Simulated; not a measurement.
## Elastic-constant calculation, with input and output: ZnSe (part 1 of 2)

The run: elastic-constant calculation of ZnSe (F-43m, 2 atoms in the cell). Method and program: DFT, LDA, PAW with the program's default frozen-core files, scalar-relativistic; elastic constants from stresses of strained cells, no spin polarisation.

The structure derives from an entry of the Crystallography Open Database. It belongs to a series of runs on one base structure; here: ions clamped, PAW files.

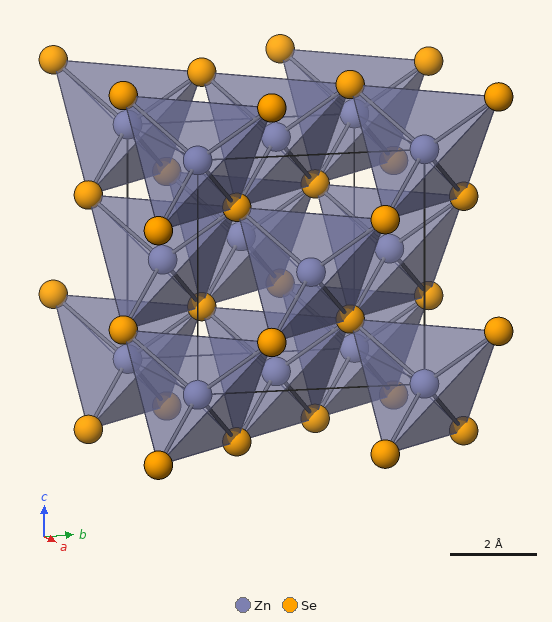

The structure as given in the input (polyhedral view of the cell 4 times as large as that of the calculation, set on its symmetry axes, seen slightly off an axis; polyhedra are completed across the faces of the cell).

The input
```yaml
crystal:
  lattice:
    - [0.0, 2.78376292894, 2.78376292894]
    - [2.78376292894, 0.0, 2.78376292894]
    - [2.78376292894, 2.78376292894, 0.0]
  atoms:
    - { symbol: Zn, position: [0.0, 0.0, 0.0] }
    - { symbol: Se, position: [0.75, 0.75, 0.75] }
kpoints:
  mp_grid: { grid: [8, 8, 8] }
scf:
  occupations: { method: fixed }
hamiltonian:
  xc: lda
  pseudopotentials: { kind: paw }
elastic:
  mode: clamped_ion
  stencil: four_point
  amplitude: 0.005
```

Hardware: 1 thread of Arm Neoverse V1, 24 GiB of memory available, shared host.

Launch command:
```bash
dft run input.yaml --threads 1 --pin off --max-ram 2560MiB --backend cpu --events-out ev --progress --plain --runs-dir out
```

Log
```
Engine: dft, aarch64-unknown-linux-gnu
Pseudopotentials: kind: paw
Pseudopotential: Zn, paw, valence charge 12, recommended cutoff 420 eV (normal), Zn.paw
Pseudopotential: Se, paw, valence charge 16, recommended cutoff 420 eV (normal), Se.paw
Functional definition: SPW92
  exchange = slater_x
  correlation = pw_c
Crystal: 2 atoms, lattice volume = 43.145 Å³
Basis set: ecut = 420 eV, 869 PW (Γ)
Bands: 18, of which v1, the nominal top of the filled ones, is band 14 counted from 1 (13 counted from 0)
Symmetry: 24 space group operations
Space group: F-43m (ITA 216), of the structure as read, at distance tolerance 3.5e-5 Å
k-points: 29 of 512 (time reversal used)
Non-local potential: Zn, projectors of the file, l = 0: 2, l = 1: 2, l = 2: 3, l = 3: 1
Non-local potential: Se, projectors of the file, l = 0: 2, l = 1: 2, l = 2: 3, l = 3: 1
PAW form: soft (Blöchl's): semilocal exchange-correlation on the pseudo side does not see the compensation charge
PAW frozen core: Zn, regenerated for the run's functional, and the local potential with it (the file was generated under x = pbe(κ = 0.804, μ = 0.2195149727645171), c = pbe(β = 0.06672455060314922))
PAW frozen core: Se, regenerated for the run's functional, and the local potential with it (the file was generated under x = pbe(κ = 0.804, μ = 0.2195149727645171), c = pbe(β = 0.06672455060314922))
PAW one-centre angular grid: Zn, 590 points (default); XC on 64 Gauss nodes
PAW one-centre angular grid: Se, 590 points (default); XC on 64 Gauss nodes
Initial density: superposition of atomic densities (neutral atoms: chi_scale 0, normalization atom), corrected by the library's trained network
Initial wavefunctions: pseudopotential atomic-orbital guess
Functional: x = slater, c = lda
SCF iter   1: F=—  HF=-8630.852606 eV  |F-HF|=—  |Δ(HF+E_count)|=         —  Δρ=5.37e-3  dr2=6.95e-3  ethr=1.77e-3  ⟨swp⟩=4.8  Hψ=2411  notcnv=0  defer=50
preconditioner: auto → none  [insulator: Δε(μ)=1.216 eV  Ē_g=12.128 eV  n_scr=14 (ndim 8)  ℏωp=24.0 eV  f_vac=0.102  ε∞_Penn≈4.9]
SCF iter   2: F=—  HF=-8630.850459 eV  |F-HF|=—  |Δ(HF+E_count)|=   2.15e-3  Δρ=2.02e-3  dr2=8.63e-4  ethr=2.48e-5  ⟨swp⟩=2.1  Hψ=1053  notcnv=0  defer=53
SCF iter   3: F=—  HF=-8630.850355 eV  |F-HF|=—  |Δ(HF+E_count)|=   1.04e-4  Δρ=1.46e-3  dr2=4.00e-4  ethr=3.08e-6  ⟨swp⟩=2.0  Hψ=817  notcnv=0  defer=53
SCF iter   4: F=—  HF=-8630.850248 eV  |F-HF|=—  |Δ(HF+E_count)|=   1.07e-4  Δρ=2.54e-4  dr2=2.21e-5  ethr=1.43e-6  ⟨swp⟩=2.0  Hψ=813  notcnv=0  defer=52
SCF iter   5: F=—  HF=-8630.850238 eV  |F-HF|=—  |Δ(HF+E_count)|=   9.34e-6  Δρ=2.05e-5  dr2=1.89e-7  ethr=7.88e-8  ⟨swp⟩=2.0  Hψ=771  notcnv=0
SCF iter   6: F=—  HF=-8630.850237 eV  |F-HF|=—  |Δ(HF+E_count)|=   1.00e-6  Δρ=4.93e-6  dr2=6.47e-9  ethr=6.73e-10  ⟨swp⟩=2.1  Hψ=930  notcnv=0
SCF iter   7: F=—  HF=-8630.850237 eV  |F-HF|=—  |Δ(HF+E_count)|=   1.33e-8  Δρ=2.13e-6  dr2=8.28e-10  ethr=2.31e-11  ⟨swp⟩=2.1  Hψ=931  notcnv=0
SCF iter   8: F=—  HF=-8630.850237 eV  |F-HF|=—  |Δ(HF+E_count)|=  3.51e-10  Δρ=2.54e-7  dr2=2.32e-11  ethr=2.96e-12  ⟨swp⟩=2.1  Hψ=933  notcnv=0
SCF iter   9: F=—  HF=-8630.850237 eV  |F-HF|=—  |Δ(HF+E_count)|=  7.64e-11  Δρ=5.02e-8  dr2=7.77e-13  ethr=8.28e-14 (applied; sched 1.00e-12)  ⟨swp⟩=2.2  Hψ=938  notcnv=0
SCF iter  10: F=-8630.850237 eV  HF=-8630.850237 eV  |F-HF|=1.82e-12  |Δ(HF+E_count)|=  3.64e-12  Δρ=4.46e-9  dr2=5.99e-15  ethr=1.00e-12  ⟨swp⟩=6.5  Hψ=2533  notcnv=0
SCF 1 converged in 10 iterations: F = -8630.850237 eV  dr2 = 5.99e-15
  greatest PAW one-centre occupation: 1.000 electrons in one spin orbital (limit 2), on the Se atom at site 1 (counted from 0), in its partial waves of l = 2
Crystal: 2 atoms, lattice volume = 42.713 Å³
Symmetry: 8 space group operations
k-points: 59 of 512 (time reversal used)
Initial density: handed on by an earlier stage of this run
Initial wavefunctions: those handed on with the density
iter 1 solved again at ethr=3.78e-7 eV; its pass at ethr=3.10e-3 eV (dr2=1.06e-4 eV) is discarded
SCF iter   1: F=—  HF=-8630.848944 eV  |F-HF|=—  |Δ(HF+E_count)|=         —  Δρ=5.10e-4  dr2=9.15e-5  ethr=3.78e-7  ⟨swp⟩=3.1  Hψ=6074  notcnv=0  defer=111
preconditioner: auto → none  [insulator: Δε(μ)=1.268 eV  Ē_g=12.201 eV  n_scr=14 (ndim 8)  ℏωp=24.1 eV  f_vac=0.086  ε∞_Penn≈4.9]
SCF iter   2: F=—  HF=-8630.848921 eV  |F-HF|=—  |Δ(HF+E_count)|=   2.25e-5  Δρ=2.72e-4  dr2=1.84e-5  ethr=3.27e-7  ⟨swp⟩=1.0  Hψ=1080  notcnv=0  defer=82
SCF iter   3: F=—  HF=-8630.848921 eV  |F-HF|=—  |Δ(HF+E_count)|=   2.00e-7  Δρ=1.45e-4  dr2=5.67e-6  ethr=6.59e-8  ⟨swp⟩=2.0  Hψ=1543  notcnv=0  defer=3
SCF iter   4: F=—  HF=-8630.848920 eV  |F-HF|=—  |Δ(HF+E_count)|=   1.06e-6  Δρ=2.52e-5  dr2=1.69e-7  ethr=2.02e-8  ⟨swp⟩=2.0  Hψ=1534  notcnv=0  defer=1
SCF iter   5: F=—  HF=-8630.848918 eV  |F-HF|=—  |Δ(HF+E_count)|=   1.65e-6  Δρ=3.56e-6  dr2=3.30e-9  ethr=6.02e-10  ⟨swp⟩=2.1  Hψ=1453  notcnv=0
SCF iter   6: F=—  HF=-8630.848918 eV  |F-HF|=—  |Δ(HF+E_count)|=  6.71e-10  Δρ=8.80e-7  dr2=1.64e-10  ethr=1.18e-11  ⟨swp⟩=2.1  Hψ=1895  notcnv=0
SCF iter   7: F=—  HF=-8630.848918 eV  |F-HF|=—  |Δ(HF+E_count)|=  4.73e-11  Δρ=2.76e-7  dr2=1.61e-11  ethr=5.85e-13 (applied; sched 1.00e-12)  ⟨swp⟩=2.0  Hψ=1603  notcnv=0
SCF iter   8: F=-8630.848918 eV  HF=-8630.848918 eV  |F-HF|=0.00e0  |Δ(HF+E_count)|=  1.82e-12  Δρ=1.90e-8  dr2=8.56e-14  ethr=1.00e-12  ⟨swp⟩=3.9  Hψ=5045  notcnv=0
SCF 2 converged in 8 iterations: F = -8630.848918 eV  dr2 = 8.56e-14
Crystal: 2 atoms, lattice volume = 43.576 Å³
iter 1 solved again at ethr=1.07e-8 eV; its pass at ethr=3.10e-3 eV (dr2=2.99e-6 eV) is discarded
SCF iter   1: F=—  HF=-8630.848714 eV  |F-HF|=—  |Δ(HF+E_count)|=         —  Δρ=5.70e-4  dr2=3.00e-6  ethr=1.07e-8  ⟨swp⟩=2.1  Hψ=5300  notcnv=0  defer=66
preconditioner: auto → none  [insulator: Δε(μ)=1.195 eV  Ē_g=12.090 eV  n_scr=14 (ndim 8)  ℏωp=23.9 eV  f_vac=0.096  ε∞_Penn≈4.9]
SCF iter   2: F=—  HF=-8630.848876 eV  |F-HF|=—  |Δ(HF+E_count)|=   1.62e-4  Δρ=2.85e-4  dr2=7.47e-7  ethr=1.07e-8  ⟨swp⟩=1.0  Hψ=1062  notcnv=0  defer=66
SCF iter   3: F=—  HF=-8630.848930 eV  |F-HF|=—  |Δ(HF+E_count)|=   5.40e-5  Δρ=2.13e-5  dr2=1.34e-7  ethr=2.67e-9  ⟨swp⟩=2.0  Hψ=1356  notcnv=0  defer=66
SCF iter   4: F=—  HF=-8630.848930 eV  |F-HF|=—  |Δ(HF+E_count)|=   4.62e-8  Δρ=8.96e-7  dr2=1.74e-10  ethr=4.79e-10  ⟨swp⟩=2.0  Hψ=1534  notcnv=0  defer=66
SCF iter   5: F=—  HF=-8630.848930 eV  |F-HF|=—  |Δ(HF+E_count)|=  1.09e-11  Δρ=2.50e-7  dr2=1.17e-11  ethr=6.21e-13 (applied; sched 1.00e-12)  ⟨swp⟩=2.1  Hψ=1900  notcnv=0  defer=66
SCF iter   6: F=—  HF=-8630.848930 eV  |F-HF|=—  |Δ(HF+E_count)|=  5.46e-12  Δρ=5.82e-8  dr2=6.73e-13  ethr=4.17e-14 (applied; sched 1.00e-12)  ⟨swp⟩=3.0  Hψ=1934  notcnv=0  defer=66
SCF iter   7: F=-8630.848930 eV  HF=-8630.848930 eV  |F-HF|=0.00e0  |Δ(HF+E_count)|=  3.64e-12  Δρ=1.49e-8  dr2=4.30e-14  ethr=1.00e-12  ⟨swp⟩=5.0  Hψ=4074  notcnv=0
SCF 3 converged in 7 iterations: F = -8630.848930 eV  dr2 = 4.30e-14
Crystal: 2 atoms, lattice volume = 43.360 Å³
SCF iter   1: F=—  HF=-8630.849887 eV  |F-HF|=—  |Δ(HF+E_count)|=         —  Δρ=2.15e-4  dr2=4.14e-7  ethr=1.00e-12  ⟨swp⟩=7.4  Hψ=7271  notcnv=0  defer=111
preconditioner: auto → none  [insulator: Δε(μ)=1.222 eV  Ē_g=12.118 eV  n_scr=14 (ndim 8)  ℏωp=23.9 eV  f_vac=0.094  ε∞_Penn≈4.9]
SCF iter   2: F=—  HF=-8630.849907 eV  |F-HF|=—  |Δ(HF+E_count)|=   2.09e-5  Δρ=1.08e-4  dr2=1.04e-7  ethr=1.00e-12  ⟨swp⟩=2.5  Hψ=2335  notcnv=0  defer=111
SCF iter   3: F=—  HF=-8630.849914 eV  |F-HF|=—  |Δ(HF+E_count)|=   6.97e-6  Δρ=1.04e-6  dr2=3.07e-10  ethr=1.00e-12  ⟨swp⟩=2.0  Hψ=1534  notcnv=0  defer=111
SCF iter   4: F=—  HF=-8630.849914 eV  |F-HF|=—  |Δ(HF+E_count)|=  1.56e-10  Δρ=1.16e-7  dr2=3.10e-12  ethr=1.00e-12  ⟨swp⟩=2.0  Hψ=1534  notcnv=0  defer=111
SCF iter   5: F=-8630.849914 eV  HF=-8630.849914 eV  |F-HF|=3.64e-12  |Δ(HF+E_count)|=  3.64e-12  Δρ=5.76e-9  dr2=7.01e-15  ethr=1.00e-12  ⟨swp⟩=5.0  Hψ=4180  notcnv=0
SCF 4 converged in 5 iterations: F = -8630.849914 eV  dr2 = 7.01e-15
Crystal: 2 atoms, lattice volume = 42.929 Å³
SCF iter   1: F=—  HF=-8630.849898 eV  |F-HF|=—  |Δ(HF+E_count)|=         —  Δρ=1.36e-4  dr2=1.64e-7  ethr=1.00e-12  ⟨swp⟩=7.2  Hψ=7387  notcnv=0  defer=108
preconditioner: auto → none  [insulator: Δε(μ)=1.258 eV  Ē_g=12.172 eV  n_scr=14 (ndim 8)  ℏωp=24.0 eV  f_vac=0.091  ε∞_Penn≈4.9]
SCF iter   2: F=—  HF=-8630.849905 eV  |F-HF|=—  |Δ(HF+E_count)|=   7.19e-6  Δρ=6.81e-5  dr2=4.09e-8  ethr=1.00e-12  ⟨swp⟩=1.0  Hψ=1534  notcnv=0  defer=108
SCF iter   3: F=—  HF=-8630.849907 eV  |F-HF|=—  |Δ(HF+E_count)|=   2.40e-6  Δρ=5.66e-8  dr2=1.07e-12  ethr=1.00e-12  ⟨swp⟩=1.0  Hψ=1062  notcnv=0  defer=108
SCF iter   4: F=—  HF=-8630.849907 eV  |F-HF|=—  |Δ(HF+E_count)|=  1.82e-12  Δρ=4.90e-8  dr2=5.44e-13  ethr=1.00e-12  ⟨swp⟩=5.1  Hψ=4501  notcnv=0
SCF iter   5: F=-8630.849907 eV  HF=-8630.849907 eV  |F-HF|=1.82e-12  |Δ(HF+E_count)|=  1.82e-12  Δρ=4.90e-9  dr2=1.24e-14  ethr=1.00e-12  ⟨swp⟩=3.2  Hψ=4464  notcnv=0
SCF 5 converged in 5 iterations: F = -8630.849907 eV  dr2 = 1.24e-14
Crystal: 2 atoms, lattice volume = 43.144 Å³
Symmetry: 4 space group operations
k-points: 95 of 512 (time reversal used)
iter 1 solved again at ethr=1.51e-7 eV; its pass at ethr=3.10e-3 eV (dr2=4.22e-5 eV) is discarded
```

Timing: the LDA elastic-constant run behind this (2 atoms in its input) took 48 s of wall time on one thread of Arm Neoverse V1. The machine was shared with other jobs. The program was a development build.
